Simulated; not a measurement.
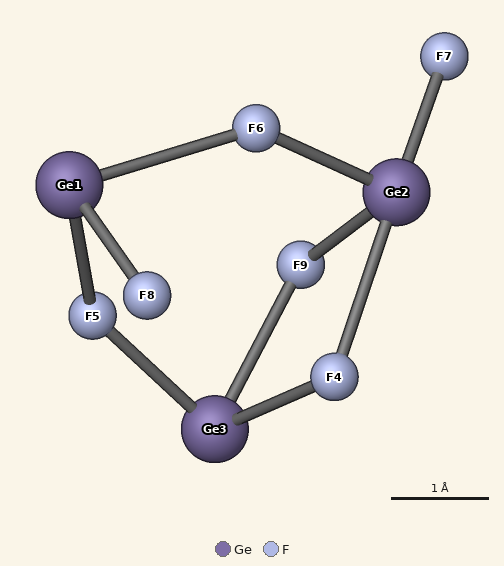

*The structure as given in the input (ball-and-stick view, seen at a tilt; atoms are numbered from 1 in the order of the input). Sticks mark near contacts.*

Single-point calculation of Ge₃F₆ (charge +2)

- system: Ge₃F₆, charge +2
- method: RKS BLYP-d3bj/def2-mTZVP

The geometry comes from this level: r2SCAN-D4/def2-SVP. Figures and captions count atoms from 1; the log counts them from 0 in places.

Input file:
```yaml
crystal:
  periodic: [false, false, false]
  atoms:
    - {symbol: Ge, position_ang: [-1.485379, -1.435767, 1.163365]}
    - {symbol: Ge, position_ang: [-0.126369, 1.174050, -1.148644]}
    - {symbol: Ge, position_ang: [2.036018, -0.313084, 0.618059]}
    - {symbol: F, position_ang: [0.844158, 1.162661, 0.724101]}
    - {symbol: F, position_ang: [0.557757, -1.458208, 0.872557]}
    - {symbol: F, position_ang: [-1.298555, -0.010423, -0.433086]}
    - {symbol: F, position_ang: [-0.572777, 1.070994, -2.810379]}
    - {symbol: F, position_ang: [-1.241221, -0.134426, 2.277247]}
    - {symbol: F, position_ang: [1.286368, -0.055797, -1.263211]}
basis:
  gaussian: {orbitals: def2-mTZVP}
total_charge: 2
hamiltonian: {xc: {name: BLYP}, dispersion: d3bj}
scf: {omitted_lower_state_checks: [starts]}
output: {forces: true}
```

Hardware: 4 threads of Intel Xeon, 15 GiB of memory available, shared host.

Launched with:
```bash
dft run in.yaml --threads 4 --pin off --events-out ev --progress --plain --max-ram 6963MiB
```

What the program printed:
```
Functional definition: BLYP
  name "BLYP"
  cite "Becke, Phys. Rev. A 38, 3098 (1988) doi:10.1103/PhysRevA.38.3098"
  cite "Lee, Yang & Parr, Phys. Rev. B 37, 785 (1988) doi:10.1103/PhysRevB.37.785"
  parameter beta = 0.0042
  parameter a = 0.04918
  parameter b = 0.132
  parameter c = 0.2533
  parameter d = 0.349
  exchange = b88_x(beta = beta)
  correlation = lyp_c(a = a, b = b, c = c, d = d)
these checks for a lower state are left out or cut short: starts
1887 factors; their error is unknown
mean field evaluation 1: about -185805.3124 eV, gradient 1.8e2 eV
mean field evaluation 2: about -185268.8670 eV, gradient 4.9e2 eV
mean field evaluation 4: about -185829.9870 eV, gradient 8.9e1 eV
mean field evaluation 8: about -185850.6477 eV, gradient 1.7e1 eV
mean field evaluation 16: about -185851.4995 eV, gradient 3.2e-2 eV
mean field -185851.46180672 eV, -6829.9152467516 hartree, gradient 2.4e-5 eV, S^2 0.000000; 0 other end points of the search recorded, 0 dependent functions left out
the calculation of the forces begins
reference -185851.46216426 eV, -6829.9152598908 hartree; 74, 74 occupied and 148, 148 virtual orbitals, 1887 factors
Total energy: -185852.08352426 eV, -6829.9380944496 hartree
Atom 0 at    -1.485379    -1.435767     1.163365 Å, force    -0.568798    -0.807335     0.178410 eV/Å
Atom 1 at    -0.126369     1.174050    -1.148644 Å, force     0.279598    -1.656313     0.057753 eV/Å
Atom 2 at     2.036018    -0.313084     0.618059 Å, force     1.976233    -0.986805     0.681116 eV/Å
Atom 3 at     0.844158     1.162661     0.724101 Å, force    -1.238254     1.642738    -0.799756 eV/Å
Atom 4 at     0.557757    -1.458208     0.872557 Å, force    -0.148629    -0.448866     0.022803 eV/Å
Atom 5 at    -1.298555    -0.010423    -0.433086 Å, force    -0.243498     0.603785    -0.213055 eV/Å
Atom 6 at    -0.572777     1.070994    -2.810379 Å, force     0.060401     0.842383     0.187241 eV/Å
Atom 7 at    -1.241221    -0.134426     2.277247 Å, force    -0.027645     0.368920     0.504921 eV/Å
Atom 8 at     1.286368    -0.055797    -1.263211 Å, force    -0.089408     0.441493    -0.619434 eV/Å
Dipole moment:     0.183134     0.060635     0.026838 e Å
Checks for a lower state left out: starts
```

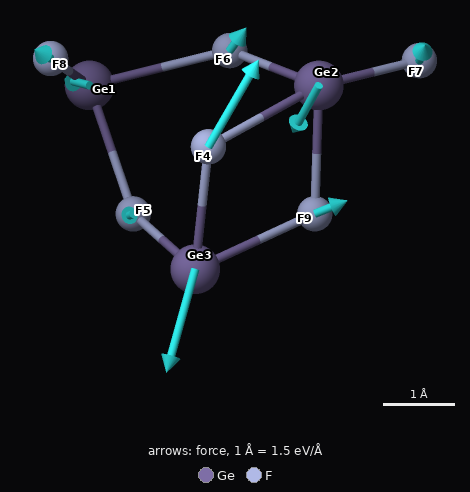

*Forces on the atoms as teal arrows (ball-and-stick view, seen at a tilt; atoms are numbered from 1 in the order of the input).*

The largest act on Ge3 (2.31 eV/Å); F4 (2.21 eV/Å); Ge2 (1.68 eV/Å); Ge1 (1.00 eV/Å), among others. The geometry is not a stationary point of this energy.

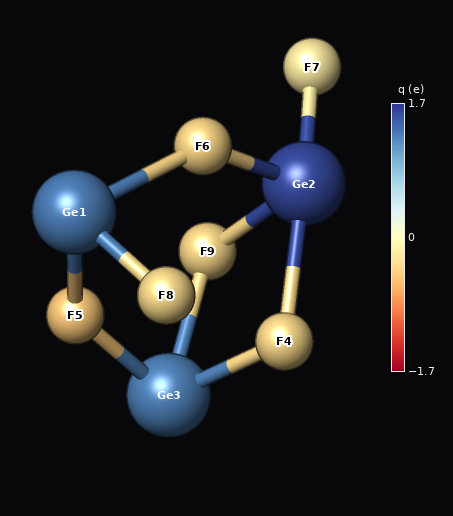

*Mulliken charges, as the colour of each atom (ball-and-stick view, seen at a tilt; atoms are numbered from 1 in the order of the input; Mulliken charges depend strongly on the basis).*

By element: Ge +1.26 to +1.57 and F −0.47 to −0.19 e.

Results in brief:

| quantity | value |
| --- | --- |
| outcome | converged |
| total energy | −185852.0835 eV |
| mean-field energy | −185851.4622 eV |
| dispersion energy | −0.6214 eV |
| SCF solution under orbital rotations | stable |
| largest force (length of the vector) | 2.312 eV/Å |
| wall time | 3.1 s (CPU time 11 s) |
| peak memory | 0.4 GiB |
